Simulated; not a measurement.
## Optical response of BP: ground state and bands

DFT, PBE, plane-wave PAW, default files, scalar-relativistic, ground state.

First the ground state: is it a metal or has it a gap?

input.yaml reads:

```yaml
crystal:
  lattice:
    - [0.0, 2.269, 2.269]
    - [2.269, 0.0, 2.269]
    - [2.269, 2.269, 0.0]
  atoms:
    - { symbol: P, position: [0.75, 0.75, 0.75] }
    - { symbol: B, position: [0.0, 0.0, 0.0] }
kpoints:
  mp_grid: { grid: [8, 8, 8] }
  band_path:
    path:
      - [[0.0, 0.0, 0.0], [0.5, 0.0, 0.5], [0.5, 0.25, 0.75], [0.375, 0.375, 0.75], [0.0, 0.0, 0.0], [0.5, 0.5, 0.5], [0.625, 0.25, 0.625], [0.5, 0.25, 0.75], [0.5, 0.5, 0.5], [0.375, 0.375, 0.75]]
      - [[0.625, 0.25, 0.625], [0.5, 0.0, 0.5]]
    npoints: 6
scf:
  occupations: { method: fermi_dirac, width: 0.05 }
  n_extra_bands: 6
hamiltonian:
  xc: pbe
  pseudopotentials: { kind: paw }
output:
  forces: true
  stress: true
  populations: true
  write_bands: true
  write_density: true
  write_potential: true
  elf: true
  volumetric_format: npy
```

On the command line:

```console
dft run input.yaml --threads 4 --pin off --max-ram 8192MiB --backend cpu --events-out ev --progress --plain --runs-dir out
```

Before running it: what should come out for the electronic bands?

The 8 valence electrons fill 4 bands exactly, which allows a gap.

This step gave:

- volume: 23.36 Å³
- gap on the path: 1.239 eV
- least direct gap on the path: 3.404 eV

Electronic bands along the path, in eV, zero at the Fermi level; v1 is the highest filled band, c1 the lowest empty one:

| point | v4 | v3 | v2 | v1 | c1 | c2 | c3 | c4 |
| --- | --- | --- | --- | --- | --- | --- | --- | --- |
| Γ | -16.07 | -0.62 | -0.62 | -0.62 | 2.79 | 2.79 | 2.79 | 6.76 |
| X | -11.22 | -9.20 | -4.73 | -4.73 | 0.72 | 1.04 | 11.46 | 11.46 |
| W | -10.95 | -8.67 | -6.29 | -6.08 | 4.71 | 6.14 | 6.62 | 6.83 |
| K | -11.22 | -8.78 | -6.84 | -4.12 | 1.53 | 5.38 | 9.09 | 9.98 |
| Γ | -16.07 | -0.62 | -0.62 | -0.62 | 2.79 | 2.79 | 2.79 | 6.76 |
| L | -12.75 | -9.65 | -2.37 | -2.37 | 3.16 | 4.09 | 4.09 | 9.51 |
| U | -11.22 | -8.78 | -6.84 | -4.12 | 1.53 | 5.38 | 9.09 | 9.98 |
| W | -10.95 | -8.67 | -6.29 | -6.08 | 4.71 | 6.14 | 6.62 | 6.83 |
| L | -12.75 | -9.65 | -2.37 | -2.37 | 3.16 | 4.09 | 4.09 | 9.51 |
| K | -11.22 | -8.78 | -6.84 | -4.12 | 1.53 | 5.38 | 9.09 | 9.98 |
| jump to U | -11.22 | -8.78 | -6.84 | -4.12 | 1.53 | 5.38 | 9.09 | 9.98 |
| X | -11.22 | -9.20 | -4.73 | -4.73 | 0.72 | 1.04 | 11.46 | 11.46 |

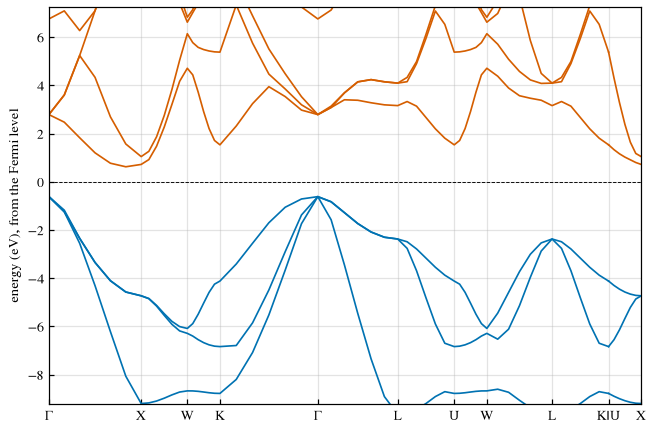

Electronic bands along the path; lines of filled and empty bands in two colours.

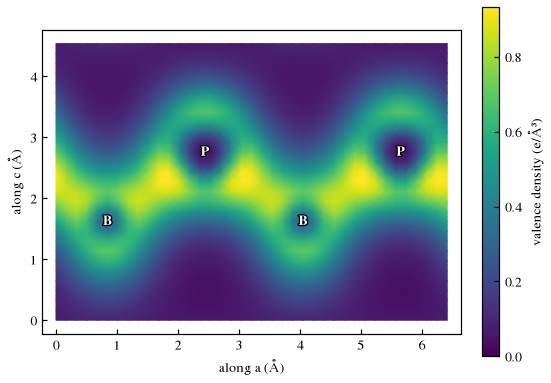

Valence density in the ac plane of a cell with a along [110], b along [-110] and c along [001] of the cube at fractional y = 0.000, with atoms of P and B within 0.2 Å of it. It is the smooth field of the valence electrons, not physical close to the nuclei. The map starts off the cell's origin, so that atoms lie inside it.

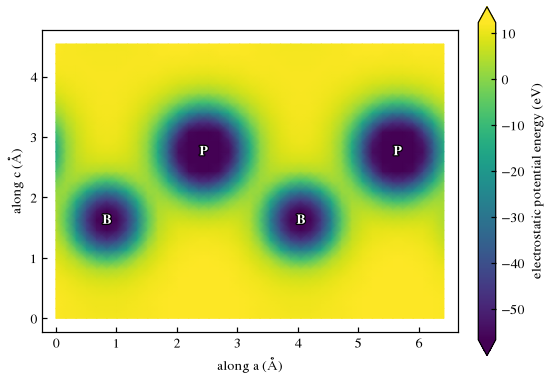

Electrostatic potential energy in the ac plane of a cell with a along [110], b along [-110] and c along [001] of the cube at fractional y = 0.000, with atoms of P and B within 0.2 Å of it. With pseudopotentials it is smooth inside the atoms' cores, unlike the true potential.

Wall times in the study that this comes from, which may hold more runs than are used here (PBE, BP, 2 atoms, k-mesh 8×8×8, cutoff 420 eV), all on 4 threads of Intel Xeon Platinum 8488C (Sapphire Rapids), shared host:

| run | dense mesh | wall time |
| --- | --- | --- |
| SCF and bands | – | 0.45 s |
| SCF and optical response | 14×14×14 | 3.2 s |
| dielectric response | – | 3 s |

[Logs are printed without paths, hosts, clocks, repeated set-up lines and the standing remarks that a program may print on its own settings, such as how far it seeks lower states.]

[Hosts, paths, dates, database ids (printed as entryN), source tags and the programs' standing remarks are cut or masked in the printed files.]
